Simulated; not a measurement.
# Simulated XPS, UPS and emission spectra of Tc, part 3 of 3

What would valence photoemission of Tc look like, and what sets its shape?

DFT, r2SCAN, plane-wave PAW, default files, scalar-relativistic (the session's first sound run).

So far. Step 3 (With spin–orbit coupling): Of the bands kept, 14 cross the Fermi level on this path (spinor bands, one electron each). Step 5 (With LDA): Of the bands kept, 7 cross the Fermi level on this path.

### 6. Other settings: kpoints.mp_grid.grid = [22, 22, 5]

This step: DFT, r2SCAN, plane-wave PAW, default files, scalar-relativistic; changed: kpoints.mp_grid.grid = [22, 22, 5].

Some settings are changed to see whether the read-outs move.

File input.yaml:

```yaml
crystal:
  lattice:
    - [2.7393552909, 0.0, 0.0]
    - [-1.3696776454, 2.3723512719, 0.0]
    - [0.0, 0.0, 8.76968444]
  atoms:
    - { symbol: Tc, position: [0.6666666667, 0.3333333333, 0.75] }
    - { symbol: Tc, position: [0.0, 0.0, 0.5] }
    - { symbol: Tc, position: [0.3333333333, 0.6666666667, 0.25] }
    - { symbol: Tc, position: [0.0, 0.0, 0.0] }
kpoints:
  mp_grid: { grid: [22, 22, 5] }
scf:
  occupations: { method: fermi_dirac, width: 0.05 }
  n_extra_bands: 12
hamiltonian:
  xc: r2scan
  pseudopotentials: { kind: paw }
output:
  forces: true
  stress: true
  dos:
    projected: true
    de: 0.05
    e_range: [-28, 12]
    nscf_kmesh: { grid: [24, 24, 8] }
```

Command:

```
$ dft run input.yaml --threads 2 --pin off --max-ram 4096MiB --backend cpu --events-out ev --progress --plain --runs-dir out
```

Numbers of over 12 decimals in the logs are rounded to 6 here.

The program printed:

```text
[...]
Crystal: 4 atoms, lattice volume = 56.992 Å³
Basis set: ecut = 500 eV, 1399 PW (Γ), exchange–correlation on 80×80×256 points (64 copies of the dense FFT grid, shifted against one another)
Bands: 42, of which v1, the nominal top of the filled ones, is band 30 counted from 1 (29 counted from 0)
Symmetry: 24 space group operations
[...]
k-points: 156 of 2420
[...]
SCF iter   1: F=—  HF=-21638.940205 eV  |F-HF|=—  |Δ(HF+E_count)|=         —  Δρ=6.11e-2  dr2=1.98e0  dr2_τ=2.40e-1  ethr=3.10e-3  ⟨swp⟩=5.0  Hψ=22208  notcnv=0  defer=76
[...]
SCF iter   9: F=-21638.403162 eV  HF=-21638.403162 eV  |F-HF|=1.70e-9  |Δ(HF+E_count)|=   3.67e-8  Δρ=2.41e-6  dr2=3.87e-9  dr2_τ=1.04e-9  ethr=1.01e-10  ⟨swp⟩=2.0  Hψ=19947  notcnv=0
SCF 1 converged in 9 iterations: F = -21638.403162 eV  dr2 = 3.87e-9
[...]
SCF converged after 9 iterations
Free energy (F): -21638.403162 eV
[...]
Internal energy: -21638.374437 eV  (E = F + TS)
E sigma→0 (E₀):  -21638.388799 eV
Entropy (-TS):   -0.028725 eV (-7.181 meV/atom)
Fermi energy:    22.480176 eV
[...]
--- Stress (GPa, compression-positive) ---
       -0.947975       0.000000       0.000000
        0.000000      -0.947975      -0.000000
        0.000000      -0.000000      -0.480151
  P = ⅓ Tr σ = -0.7920 GPa (-7.920 kbar)
--- Band table (eV; the first three rows and the last of 156) ---
  k-point 0: bands = [... 26 lower, 20.8641, 21.1409, 21.1409, 21.2405, 21.2405, 22.7713, 22.7713, 23.5110, ... 8 higher]
  k-point 1: bands = [... 26 lower, 20.9295, 21.0635, 21.0635, 21.1561, 21.1561, 22.8773, 22.8773, 23.4855, ... 8 higher]
  k-point 2: bands = [... 26 lower, 20.9190, 20.9190, 20.9745, 20.9745, 21.8521, 22.8859, 23.1160, 23.1160, ... 8 higher]
  k-point 155: bands = [... 26 lower, 20.4567, 20.5151, 22.3214, 22.3356, 23.3367, 23.3993, 24.9067, 25.0374, ... 8 higher]
```

Wall time 47 s (2 threads of Arm Neoverse V2, shared host); peak memory 0.69 GiB.

This step gave:

| Item | Value |
| --- | --- |
| free energy | -21638.4032 eV |
| energy at zero smearing | -21638.3888 eV |
| smearing term TS | 0.02873 eV |
| Fermi energy | 22.48 eV |
| pressure | -0.7920 GPa |
| share of occupied states in no projected shell | 0.0173 of the occupied states in the window |
| DOS at the Fermi level | 3.117 states/eV/cell |

The DOS has structure finer than the step of the table below, so its rows give means over 2 eV, whole bins alone (the curve runs from -9.28 to 9.93 eV). Peaks (eV: height): total -4.8: 6.79, -4.5: 6.24, -2.1: 7.60, -1.4: 6.70; Tc 4d -4.8: 5.79, -2.1: 7.03, -1.4: 6.22, 3.0: 5.97; Tc 5s -5.3: 1.17, -0.8: 0.353, 6.1: 0.385; Tc 5p* -2.0: 0.234, -0.6: 0.221, 8.9: 0.559, 9.8: 0.329.

* holds the states left over by the projection beside any projected weight of its own. Table of DOS by E, zero at the Fermi level; means over each step; values in states/eV/cell:

```tsv
E (eV)	total	Tc 4d	Tc 5s	Tc 5p*
-8	0.0539	2.7e-4	0.0531	5.5e-4
-6	1.91	1.27	0.625	0.0244
-4	4.57	4.03	0.452	0.0914
-2	5.20	4.76	0.287	0.151
0	4.03	3.64	0.225	0.163
2	4.07	3.86	0.121	0.0897
4	2.06	1.66	0.278	0.118
6	0.950	0.294	0.354	0.302
8	0.842	0.119	0.265	0.458
```

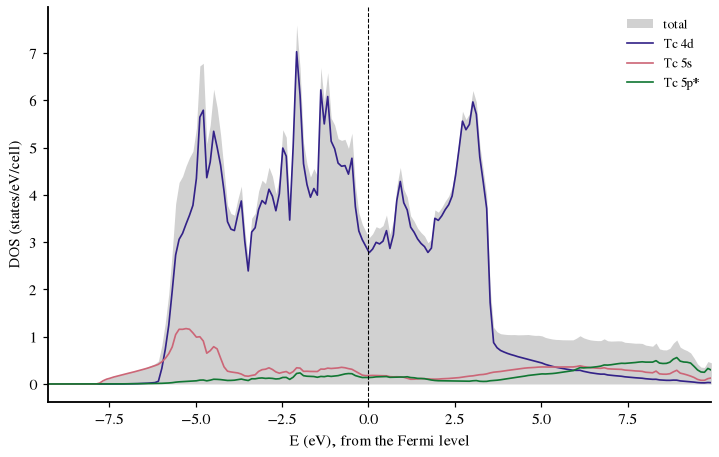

DOS, plotted against E.

Maxima picked by a test of local sharpness, so broad peaks and shoulders can be missing; peaks within 0.45 eV of a curve's cut are left out. Valence peaks, by row:

```tsv
photon energy (eV)	binding energy (eV)	height (% of the maximum within 13 eV)	main shell	its share (%)
21.2	4.6	87.61	Tc 4d	99.66
21.2	2.05	97.94	Tc 4d	99.67
21.2	1.2	100	Tc 4d	99.68
60	4.6	88.36	Tc 4d	98.56
60	2.05	97.91	Tc 4d	99.45
60	1.2	100	Tc 4d	99.42
1487	4.65	90.33	Tc 4d	94.52
1487	2.05	97.83	Tc 4d	97.72
1487	1.2	100	Tc 4d	97.61
5950	4.8	100	Tc 4d	64.51
5950	2	87.77	Tc 4d	84.41
5950	1.2	90.37	Tc 4d	83.76
```

Spectra as before, but with a recipe of its own (widths, and in some runs the light), which changes peak heights and what is resolved: Gaussian 0.45 eV, Lorentzian 0.2 eV plus 0.03 times the binding energy, linear light, analyser at 10°, Fermi edge at 300 K; some photon energies differ too.

Side by side:

```tsv
quantity	this run	base run	difference
DOS at the Fermi level (states/eV/cell)	3.117	3.1212	-0.00420
```

The free energy moves by 1.1 meV an atom against the base run, the DOS at the Fermi level from 3.12 to 3.12 states/eV.

### 7. Other settings

This step: DFT, r2SCAN, plane-wave PAW, default files, scalar-relativistic; changed: kpoints.mp_grid.grid = [12, 12, 3].

Other settings are tried.

Edit input.yaml of step 6 so:

```diff
@@ -11,3 +11,3 @@
 kpoints:
-  mp_grid: { grid: [22, 22, 5] }
+  mp_grid: { grid: [12, 12, 3] }
 scf:
```

The program printed:

```text
[...]
Crystal: 4 atoms, lattice volume = 56.992 Å³
Basis set: ecut = 500 eV, 1399 PW (Γ), exchange–correlation on 80×80×256 points (64 copies of the dense FFT grid, shifted against one another)
Bands: 42, of which v1, the nominal top of the filled ones, is band 30 counted from 1 (29 counted from 0)
Symmetry: 24 space group operations
[...]
k-points: 38 of 432
[...]
SCF iter   1: F=—  HF=-21638.932480 eV  |F-HF|=—  |Δ(HF+E_count)|=         —  Δρ=6.08e-2  dr2=1.96e0  dr2_τ=2.38e-1  ethr=3.10e-3  ⟨swp⟩=5.1  Hψ=5464  notcnv=0  defer=16
[...]
SCF iter   9: F=-21638.401339 eV  HF=-21638.401339 eV  |F-HF|=1.11e-9  |Δ(HF+E_count)|=   4.79e-8  Δρ=1.77e-6  dr2=9.01e-10  dr2_τ=1.60e-10  ethr=1.67e-10  ⟨swp⟩=9.7  Hψ=5935  notcnv=0
SCF 1 converged in 9 iterations: F = -21638.401339 eV  dr2 = 9.01e-10
[...]
SCF converged after 9 iterations
Free energy (F): -21638.401339 eV
[...]
Internal energy: -21638.375409 eV  (E = F + TS)
E sigma→0 (E₀):  -21638.388374 eV
Entropy (-TS):   -0.025929 eV (-6.482 meV/atom)
Fermi energy:    22.500723 eV
[...]
--- Stress (GPa, compression-positive) ---
       -1.219132       0.000000       0.000000
        0.000000      -1.219132      -0.000000
        0.000000      -0.000000      -0.400907
  P = ⅓ Tr σ = -0.9464 GPa (-9.464 kbar)
--- Band table (eV; the first three rows and the last of 38) ---
  k-point 0: bands = [... 26 lower, 20.8677, 21.1472, 21.1472, 21.2386, 21.2386, 22.7724, 22.7724, 23.5183, ... 8 higher]
  k-point 1: bands = [... 26 lower, 20.9684, 20.9684, 21.0364, 21.0364, 21.5210, 23.0326, 23.0326, 23.2074, ... 8 higher]
  k-point 2: bands = [... 26 lower, 20.7067, 21.3014, 21.3723, 21.4231, 21.4437, 22.2762, 22.5041, 23.1179, ... 8 higher]
  k-point 37: bands = [... 26 lower, 20.4227, 20.4791, 22.3512, 22.3512, 23.4245, 23.4245, 24.9284, 25.0733, ... 8 higher]
```

Run time: 28 s. Hardware: 2 threads; peak memory 0.66 GiB; 56 s of CPU time.

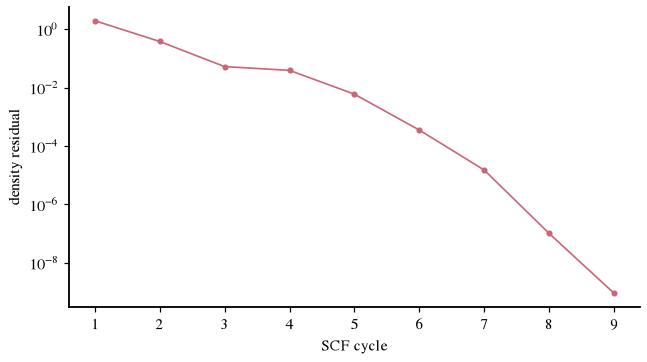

Residual by cycle in this run.

The setting was moved on purpose (kpoints.mp_grid.grid = [12, 12, 3]), yet the run converged, and its energy lies within 1 meV an atom of the base run's, at the same geometry.

The two runs compared:

```tsv
quantity	this run	sound run	difference
free energy (eV)	-21638.40	-21638.40	-0.00249
energy at zero smearing (eV)	-21638.39	-21638.38	-0.00389
smearing term TS (eV)	0.025929	0.028717	-0.00279
Fermi energy (eV)	22.501	22.484	0.0171
gap by band count (eV)	-3.2831	-3.3852	0.102
pressure (GPa)	-0.94639	-0.76660	-0.180
DOS at the Fermi level (states/eV/cell)	3.1182	3.1212	-0.00300
```

One result that differs is the pressure, -0.946 GPa against -0.767 GPa.

### 8. What came out

| Item | Value |
| --- | --- |
| least gap on the mesh and the path | under 0.05 eV or none |
| strongest listed peak within 13 eV of the zero, at 1486.7 eV | 2.0 eV binding, mostly Tc 4d |
| strongest listed peak within 13 eV of the zero, at 21.2 eV | 2.0 eV binding, mostly Tc 4d |
| Tc 4d centre of the filled part | -2.79 eV (6.0 states an atom) |
| r²SCAN (48 s on 2 threads) | no clear gap, highest Al Kα peak within 13 eV at 2.0 eV (Tc 4d) |
| spin–orbit (9.4 min on 2 threads) | no clear gap, highest Al Kα peak within 13 eV at 1.2 eV (Tc 4d) |
| PBEsol (31 s on 2 threads) | no clear gap, highest Al Kα peak within 13 eV at 1.2 eV (Tc 4d) |
| LDA (31 s on 2 threads) | no clear gap, highest Al Kα peak within 13 eV at 1.2 eV (Tc 4d) |
| other settings (47 s on 2 threads) | no clear gap, highest Al Kα peak within 13 eV at 1.2 eV (Tc 4d) |

What this shows: Tc is without a gap at the base level, and its valence spectrum changes with photon energy as the shells' cross sections do. At 21.2 eV the valence spectrum has its highest listed peaks within 8.85 eV at 1.2 eV (Tc 4d), 2.0 eV (Tc 4d), 2.5 eV (Tc 4d), 4.5 eV (Tc 4d) and 4.8 eV (Tc 4d). At 1486.7 eV the valence spectrum has its highest listed peaks within 8.85 eV at 1.2 eV (Tc 4d), 2.0 eV (Tc 4d), 2.5 eV (Tc 4d), 4.5 eV (Tc 4d) and 4.8 eV (Tc 4d). The shell named is the one with most of the intensity, cross sections included, not always the one with most states there. In the main run, from 1486.7 eV towards hard X-rays the Tc 5s share grows by 23 points, as its cross section falls more slowly with photon energy than those of the shells it gains on. At 21.2 eV the area is led by Tc 4d (100 %), at 8047.8 eV by Tc 4d (73 %). These are Kohn–Sham levels; self-energy shifts and satellites are missing. Each run has its own recipe for the spectra (widths, photon energies, in some runs the light), so peak heights and places can differ between runs for that reason too. The structure comes from a computed Materials Project entry, not from a measurement.

[Logs are printed without paths, hosts, clocks, repeated set-up lines and the standing remarks that a program may print on its own settings, such as how far it seeks lower states.]

[Hosts, paths, dates, database ids (printed as entryN), source tags and the programs' standing remarks are cut or masked in the printed files.]

[Maps of the electrostatic potential energy from the program leave out the sawtooth potential of an applied field or a dipole correction, so their vacuum need not be flat; work functions include it.]

[Peak lists hold at most the 14 tallest peaks of each spectrum; further lines can be left out.]
